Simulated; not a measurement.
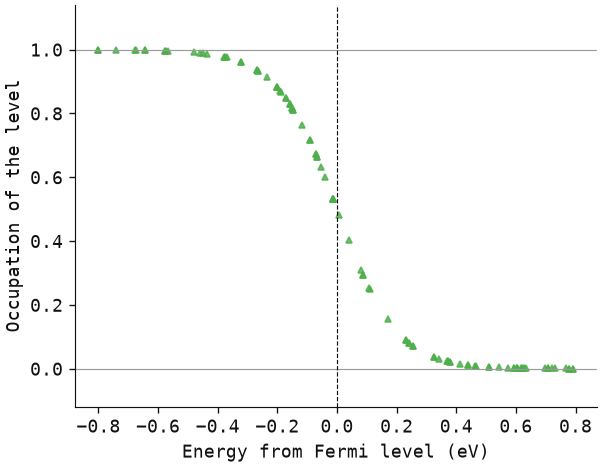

Occupations of the one-electron levels of the k mesh against their energy, from a run on VH, space group P6_3/mmc, 4 atoms in the cell, with the program.

> Which smearing scheme was used (Fermi-Dirac, Gaussian, Methfessel-Paxton or cold), and about what width?

Fermi-Dirac smearing with a width of 0.1 eV. The occupations stay between 0 and 1 and have long exponential tails; the slope at the Fermi level is 1/(4 × width).

The run behind this (4 atoms in its input) took 1.5 s (wall time) on one thread of Arm Neoverse V1. The host was shared with other jobs. The program was a development build.
